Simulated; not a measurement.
System: EuNbO3, space group Pm-3m.

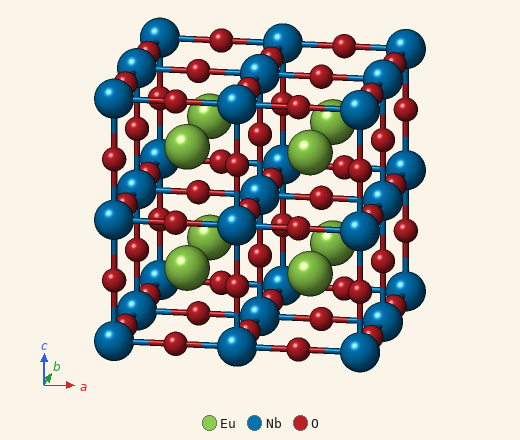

The structure (europium green, niobium blue, oxygen red). 2×2×2 cells are drawn. Some periodic images of atoms are drawn too.

Symmetry: Pm-3m, No. 221, cubic system. Conventional cell: a = 4.028 Å, b = 4.028 Å, c = 4.028 Å, α = 90.00°, β = 90.00°, γ = 90.00°. Nearest to Eu lie 12 O at 2.85 Å. Nearest to Nb lie 6 O at 2.01 Å. O has 2 Nb at 2.01 Å and 4 Eu at 2.85 Å nearest. Farther neighbours and most contacts between anions are not listed.

```xyz
5
Lattice="4.0275 0.0000 0.0000 0.0000 4.0275 0.0000 0.0000 0.0000 4.0275" Properties=species:S:1:pos:R:3 pbc="T T T"
Eu    2.0138    2.0138    2.0138
Nb    0.0000    0.0000    0.0000
O     2.0138    0.0000    0.0000
O     0.0000    2.0138    0.0000
O     0.0000    0.0000    2.0138
```

Level of theory: PBEsol with U = 6 eV on Eu f; plane-wave spin-polarised DFT, collinear, default PAW files, self-consistent single point. Settings: cutoff 420 eV, 8×8×8 k-mesh, Fermi-Dirac occupations, smearing width 0.05 eV, search for lower states off, initial order ferro +, supercell matrix ([1, 0, 0], [0, 1, 0], [0, 0, 1]), start orbitals atoms, PAW set soft 2, starting moments 7 0 0 0 0 μB. The run is spin-polarised. Functional: PBEsol with U = 6 eV on Eu f. The cell is a database entry; whether it is the phase that this substance takes at low temperature was not checked, so the results belong to this structure alone. The program's own search for lower states was off in the run that this rests on. The 4f shell is half filled, so it carries no orbital moment to first order.

The database entry behind the starting cell lists a temperature of 500 K, so it need not match the best structure at ambient conditions.

**Question.** Predict the site moment.

By Hund's rule a half-filled 4f shell holds seven parallel spins, so Eu carries about 7 μB. The site moments add up to 6.83 μB, near the cell's 7.01 μB; the rest lies between the atoms. Symmetry leaves 3 kinds of site among the 5 atoms, and equivalent atoms carry values of equal size. Of the site moment by atom, the largest in size is 6.87 μB, on Eu1.

Site moment by atom:

```csv
atom,site moment (μB)
Eu1,6.87
Nb2,0.00
O3,-0.01
O4,-0.01
O5,-0.01
```

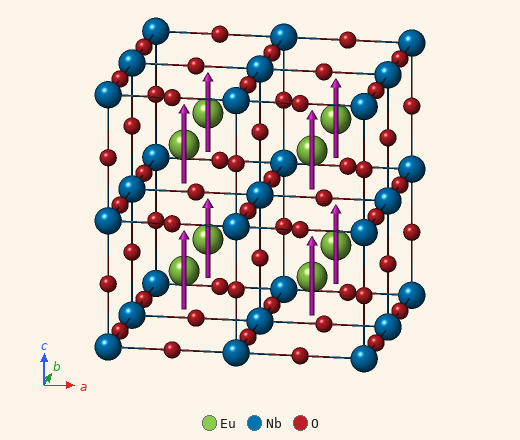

Site moment as arrows, the longest 6.87 μB. Up and down stand for the sign. Arrows give size and sign along the axis of quantisation, drawn up and down the page. 2×2×2 cells are drawn.

The run (SCF, PBEsol+U, spin-polarised, EuNbO3, 5 atoms, k-mesh 8×8×8, cutoff 420 eV) took 3.1 s on 4 threads of Arm Neoverse V2, shared host.

[Logs and program files are shortened in this print: banners, set-up blocks, solver, clock and traceback lines can be left out without a mark of their own.]

[Logs are printed without paths, hosts, clocks, repeated set-up lines and the standing remarks that a program may print on its own settings, such as how far it seeks lower states.]

[Hosts, paths, dates, database ids (printed as entryN), source tags and the programs' standing remarks are cut or masked in the printed files.]

[Where a cell is said to come from a database of computed structures, the database is the Materials Project.]
